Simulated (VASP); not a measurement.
**Dielectric calculation of In$_{2}$Si$_{2}$O$_{7}$ (part 1 of 2)**

System: In$_{2}$Si$_{2}$O$_{7}$ (C2/m, 11 atoms in the cell).
Method: Kohn-Sham DFT of a periodic cell, PBEsol, VASP PAW PBE potentials, recommended, no spin polarisation (VASP 6.6.1).

The structure derives from an entry of the Crystallography Open Database. It belongs to a series of runs on one base structure; here: grid = ENCUT=250 k=4x4x4 EDIFF=1e-08 PREC=Accurate LREAL=False SIGMA=0.01.

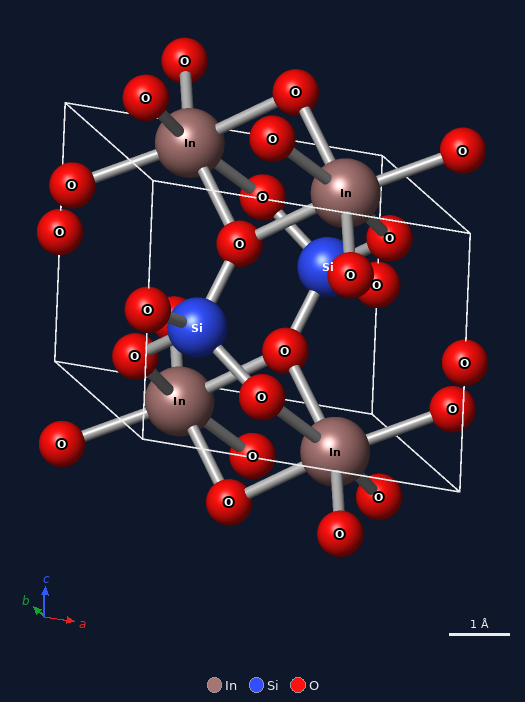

The structure (ball-and-stick view of the cell of the calculation, seen slightly off an axis; bonded neighbours outside the cell are drawn too). An atom can appear more than once, as a periodic image.

## INCAR
```
SYSTEM = In2Si2O7
PREC     = Accurate       ! precision mode
ENCUT    = 250            ! plane-wave cutoff, eV
EDIFF    = 1E-8           ! SCF threshold, eV
ISMEAR   = 0              ! smearing method
SIGMA    = 0.01           ! smearing width, eV
LREAL    = .False.        ! projectors in reciprocal space
LASPH    = .True.         ! aspherical terms in the spheres
NELM     = 100            ! most SCF steps
ALGO     = Normal         ! electronic algorithm
ISIF     = 2              ! what is computed and relaxed
LWAVE    = .False.        ! write WAVECAR
LCHARG   = .False.        ! write CHGCAR
GGA      = PS             ! functional
LEPSILON = .True.         ! dielectric tensor by DFPT
```

## KPOINTS
```
regular mesh
0
Gamma
  4 4 4
  0 0 0
```

## POSCAR
```
In2Si2O7
1.0
    3.3130000000     -4.3020000000      0.0000000000
    3.3130000000      4.3020000000      0.0000000000
   -1.0540412082      0.0000000000      4.5874661995
In Si O
2 2 7
Direct
    0.3077100000      0.6922900000      0.0000000000
    0.6922900000      0.3077100000      0.0000000000
    0.7797000000      0.7797000000      0.5899000000
    0.2203000000      0.2203000000      0.4101000000
    0.3912000000      0.0784000000      0.2183000000
    0.9216000000      0.6088000000      0.7817000000
    0.6088000000      0.9216000000      0.7817000000
    0.0784000000      0.3912000000      0.2183000000
    0.6098000000      0.6098000000      0.2823000000
    0.3902000000      0.3902000000      0.7177000000
    0.0000000000      0.0000000000      0.5000000000
```

Hardware: 1 thread of Intel Xeon @ 2.50GHz (Skylake/Cascade Lake), 64 GiB of memory available, shared host.

Launch command:
```bash
cat potpaw_PBE.64/In_d/POTCAR potpaw_PBE.64/Si/POTCAR potpaw_PBE.64/O/POTCAR > POTCAR
mpirun -np 1 vasp_std > vasp.out
```

## OSZICAR
```
N       E                     dE             d eps       ncg     rms          rms(c)
DAV:   1     0.654651400778E+03    0.65465E+03   -0.25014E+04  2236   0.120E+03
DAV:   2    -0.396133002652E+01   -0.65861E+03   -0.63482E+03  2524   0.385E+02
DAV:   3    -0.836049830144E+02   -0.79644E+02   -0.78681E+02  2359   0.156E+02
DAV:   4    -0.878641478896E+02   -0.42592E+01   -0.42320E+01  2832   0.367E+01
DAV:   5    -0.880069318261E+02   -0.14278E+00   -0.14264E+00  2803   0.627E+00    0.224E+01
DAV:   6    -0.822755530179E+02    0.57314E+01   -0.13854E+01  3456   0.434E+01    0.144E+01
DAV:   7    -0.818030138816E+02    0.47254E+00   -0.19171E+00  3160   0.917E+00    0.489E+00
DAV:   8    -0.817117016358E+02    0.91312E-01   -0.21292E-01  2590   0.266E+00    0.217E+00
DAV:   9    -0.816996811208E+02    0.12021E-01   -0.28399E-02  3184   0.167E+00    0.564E-01
DAV:  10    -0.817003324563E+02   -0.65134E-03   -0.45647E-03  3075   0.575E-01    0.432E-01
[... 164 further cycles ...]
RMM:   9    -0.865238830301E+00   -0.66334E-04   -0.44141E-06  3975   0.897E-03    0.658E-03
RMM:  10    -0.865102890551E+00    0.13594E-03   -0.15766E-07  3889   0.599E-03    0.878E-04
RMM:  11    -0.865086162434E+00    0.16728E-04    0.15412E-06  3853   0.271E-03    0.245E-03
RMM:  12    -0.865080898454E+00    0.52640E-05    0.21085E-06  4067   0.137E-03    0.185E-03
RMM:  13    -0.865085945419E+00   -0.50470E-05    0.14829E-06  4020   0.926E-04    0.898E-04
RMM:  14    -0.865085321330E+00    0.62409E-06    0.16613E-06  3636   0.632E-04    0.703E-04
RMM:  15    -0.865084007992E+00    0.13133E-05    0.20496E-06  4040   0.588E-04    0.176E-04
RMM:  16    -0.865084137240E+00   -0.12925E-06    0.20382E-06  3411   0.490E-04    0.127E-04
RMM:  17    -0.865084085492E+00    0.51747E-07    0.20899E-06  3167   0.457E-04    0.219E-05
RMM:  18    -0.865084076838E+00    0.86541E-08    0.22553E-06  3018   0.446E-04    0.574E-06
```

## Parts of OUTCAR
```
SYSTEM = In2Si2O7
   PREC = Accurate
   ENCUT = 250
   EDIFF = 1E-8
   ISMEAR = 0
   LREAL = .False.
   LASPH = .True.
   NELM = 100
   ISIF = 2
   GGA = PS
   LEPSILON = .True.

 Found     24 irreducible k-points:

 Following reciprocal coordinates:
            Coordinates               Weight
  0.000000  0.000000  0.000000      1.000000
  0.250000  0.000000  0.000000      4.000000
  0.500000  0.000000  0.000000      2.000000
  0.250000  0.250000  0.000000      2.000000
  0.500000  0.250000 -0.000000      4.000000
 -0.250000  0.250000  0.000000      2.000000
   k-points           NKPTS =     24   k-points in BZ     NKDIM =     24   number of bands    NBANDS=     45
   number of dos      NEDOS =    301   number of ions     NIONS =     11
   total plane-waves  NPLWV =  18816
   dimension x,y,z NGX =    28 NGY =   28 NGZ =   24
   dimension x,y,z NGXF=    56 NGYF=   56 NGZF=   48
   ions per type =               2   2   7
   NGX,Y,Z   is equivalent  to a cutoff of   8.57,  8.57,  8.48 a.u.
   NGXF,Y,Z  is equivalent  to a cutoff of  17.15, 17.15, 16.95 a.u.
 SYSTEM =  In2Si2O7
   PREC   = accura    normal or accurate (medium, high low for compatibility)
   ISTART =      0    job   : 0-new  1-cont  2-samecut
   ICHARG =      2    charge: 1-file 2-atom 10-const
   ISPIN  =      1    spin polarized calculation?
   LNONCOLLINEAR =      F non collinear calculations
   LSORBIT =      F    spin-orbit coupling
   LASPH  =      T    aspherical Exc in radial PAW
   ENCUT  =  250.0 eV  18.37 Ry    4.29 a.u.   7.00  7.00  6.07*2*pi/ulx,y,z
   NELM   =    100;   NELMIN=  2; NELMDL= -5     # of ELM steps
   EDIFF  = 0.1E-07   stopping-criterion for ELM
   LREAL  =      F    real-space projection
   EDIFFG = 0.1E-06   stopping-criterion for IOM
   NSW    =      0    number of steps for IOM
   IBRION =     -1    ionic relax: 0-MD 1-quasi-New 2-CG
   NFREE  =      0    steps in history (QN), initial steepest desc. (CG)
   ISIF   =      2    stress and relaxation
   ISYM   =      2    0-nonsym 1-usesym 2-fastsym
   POTIM  = 0.5000    time-step for ionic-motion
   TEBEG  =    0.0;   TEEND  =   0.0 temperature during run
   PSTRESS=    0.0 pullay stress
   NELECT =      76.0000    total number of electrons
   NUPDOWN=      -1.0000    fix difference up-down
   EMIN   =  10.00;   EMAX   =-10.00  energy-range for DOS
   EFERMI =   0.00;   METHOD = LEGACY
   ISMEAR =     0;   SIGMA  =   0.01  broadening in eV -4-tet -1-fermi 0-gaus
   EFERMI_NEDOS =   21; number of points for ismear=-14 and -15
   IALGO  =     38    algorithm
   IMIX   =      4    mixing-type and parameters
     AMIX     =   0.40;   BMIX     =  1.00
     AMIX_MAG =   1.60;   BMIX_MAG =  1.00
  volume/ion in A,a.u.               =      11.89        80.22
  Fermi-wavevector in a.u.,A,eV,Ry     =   1.366201  2.581745 25.395328  1.866504
  Thomas-Fermi vector in A             =   2.492362
   LORBIT       =      0    0 simple, 1 ext, 2 COOP (PROOUT), +10 PAW based schemes
   GGA     = PS    functional components
   LHFCALC =     F    Hartree Fock is set to
   AEXX    =    0.0000 exact exchange contribution
   IVDW    =     0    specifies the selected vdW correction
   LEPSILON=     T    determine dielectric tensor
   LRPA    =     F    only Hartree local field effects (RPA)
 non-spin polarized calculation
 Gauss-broadening in eV      SIGMA  =   0.01
  energy-cutoff  :      250.00
  volume of cell :      130.77
 maximum number of plane-waves:      1186
   NGX = 13   NGY = 13   NGZ = 13

--------------------------------------- Ionic step        1  -------------------------------------------

 number of electron      75.9999993 magnetization

 E-fermi :   3.9546     XC(G=0): -10.7793     alpha+bet :-12.8465

 val. band max:        3.8752077041   @ k =   0.0000   0.0000   0.5000
 cond. band min:       6.7271344837   @ k =   0.0000   0.0000   0.0000
 fundamental gap:      2.8519267795
 Fermi energy:         3.9546208810

 k-point     1 :       0.0000    0.0000    0.0000
  band No.  band energies     occupation
      1     -15.5117      2.00000
      2     -14.1945      2.00000
      3     -14.0029      2.00000
      4     -13.6386      2.00000
      5     -13.5087      2.00000
      6     -13.4563      2.00000
      7     -13.3957      2.00000
      8      -8.2076      2.00000
      9      -8.0693      2.00000
     10      -8.0607      2.00000
     11      -8.0561      2.00000
     12      -8.0153      2.00000
     13      -7.9917      2.00000
     14      -7.9388      2.00000
     15      -7.9040      2.00000
     16      -7.8975      2.00000
     17      -7.7357      2.00000
     18      -3.5646      2.00000
     19      -3.0961      2.00000
     20      -1.6879      2.00000
     21      -0.6738      2.00000
     22      -0.6438      2.00000
     23      -0.2070      2.00000
     24       0.2486      2.00000
     25       0.3194      2.00000
     26       0.9651      2.00000
     27       1.1150      2.00000
     28       1.1263      2.00000
     29       1.9032      2.00000
     30       1.9767      2.00000
     31       2.3005      2.00000
     32       2.5582      2.00000
     33       2.5733      2.00000
     34       2.8227      2.00000
     35       3.0128      2.00000
     36       3.3853      2.00000
     37       3.4499      2.00000
     38       3.8652      2.00000
     39       6.7271      0.00000
     40      10.4299      0.00000
     41      11.7463      0.00000
     42      12.3704      0.00000
     43      12.4233      0.00000
     44      14.3449      0.00000
     45      14.3770      0.00000

 k-point     2 :       0.2500    0.0000    0.0000
  band No.  band energies     occupation
      1     -15.3831      2.00000
      2     -14.5178      2.00000
      3     -13.7880      2.00000
      4     -13.6491      2.00000
      5     -13.5488      2.00000
      6     -13.4330      2.00000
      7     -13.4076      2.00000
      8      -8.2022      2.00000
      9      -8.1462      2.00000
     10      -8.0874      2.00000
     11      -8.0619      2.00000
     12      -8.0397      2.00000
     13      -7.9418      2.00000
     14      -7.9176      2.00000
     15      -7.8719      2.00000
     16      -7.8181      2.00000
     17      -7.7269      2.00000
     18      -3.9101      2.00000
     19      -2.6544      2.00000
     20      -1.6122      2.00000
     21      -0.7163      2.00000
     22      -0.6666      2.00000
     23      -0.3440      2.00000
     24       0.2335      2.00000
     25       0.3193      2.00000
     26       0.9394      2.00000
     27       1.2474      2.00000
     28       1.3734      2.00000
     29       1.5954      2.00000
     30       1.6909      2.00000
     31       2.1366      2.00000
     32       2.5725      2.00000
     33       2.6214      2.00000
     34       3.1238      2.00000
     35       3.1376      2.00000
     36       3.2627      2.00000
     37       3.4387      2.00000
     38       3.7999      2.00000
     39       7.6001      0.00000
     40      10.1709      0.00000
     41      11.7781      0.00000
     42      12.2923      0.00000
     43      12.7012      0.00000
     44      13.3272      0.00000
     45      14.1784      0.00000

 k-point     3 :       0.5000    0.0000    0.0000
  band No.  band energies     occupation
      1     -15.1615      2.00000
      2     -14.8257      2.00000
      3     -13.7809      2.00000
      4     -13.5689      2.00000
      5     -13.5311      2.00000
      6     -13.4586      2.00000
      7     -13.4136      2.00000
      8      -8.2217      2.00000
      9      -8.1435      2.00000
     10      -8.1046      2.00000
     11      -8.0798      2.00000
     12      -8.0559      2.00000
     13      -7.9269      2.00000
     14      -7.8935      2.00000
     15      -7.8641      2.00000
     16      -7.7765      2.00000
     17      -7.6856      2.00000
     18      -4.1084      2.00000
     19      -2.2765      2.00000
     20      -1.5858      2.00000
     21      -0.7716      2.00000
     22      -0.4198      2.00000
     23      -0.3989      2.00000
     24       0.1306      2.00000
     25       0.1692      2.00000
     26       0.5887      2.00000
     27       1.0277      2.00000
     28       1.3902      2.00000
     29       1.8687      2.00000
     30       1.9537      2.00000
     31       2.2764      2.00000
     32       2.5186      2.00000
     33       2.5665      2.00000
     34       2.6714      2.00000
     35       3.2681      2.00000
     36       3.3300      2.00000
     37       3.5577      2.00000
     38       3.7682      2.00000
     39       8.9739      0.00000
     40       9.3102      0.00000
     41      11.5660      0.00000
     42      12.5594      0.00000
     43      12.6550      0.00000
     44      13.5711      0.00000
     45      13.8189      0.00000

 k-point     4 :       0.2500    0.2500    0.0000
  band No.  band energies     occupation
      1     -15.1954      2.00000
      2     -14.7911      2.00000
      3     -13.7365      2.00000
      4     -13.6537      2.00000
      5     -13.5929      2.00000
      6     -13.4670      2.00000
      7     -13.3446      2.00000
      8      -8.1838      2.00000
      9      -8.1714      2.00000
     10      -8.1312      2.00000
     11      -8.0648      2.00000
     12      -7.9989      2.00000
     13      -7.9728      2.00000
     14      -7.9041      2.00000
     15      -7.8654      2.00000
     16      -7.7556      2.00000
     17      -7.7052      2.00000
     18      -4.1527      2.00000
     19      -2.1149      2.00000
     20      -1.4814      2.00000
     21      -1.1474      2.00000
     22      -0.5039      2.00000
     23      -0.2281      2.00000
     24       0.0287      2.00000
     25       0.2688      2.00000
     26       0.4600      2.00000
     27       1.2133      2.00000
     28       1.3046      2.00000
     29       1.4893      2.00000
     30       1.8516      2.00000
     31       2.0203      2.00000
     32       2.5144      2.00000
     33       2.7326      2.00000
     34       3.1726      2.00000
     35       3.3258      2.00000
     36       3.3941      2.00000
     37       3.4028      2.00000
     38       3.6216      2.00000
     39       8.4373      0.00000
     40       9.8767      0.00000
     41      11.6221      0.00000
     42      12.1132      0.00000
     43      12.8111      0.00000
```

Time and hardware: the VASP run behind this (11 atoms in its input) took 12 min of wall time on one MPI rank of Intel Xeon Platinum 8259CL (Skylake/Cascade Lake). The machine was shared with other jobs.
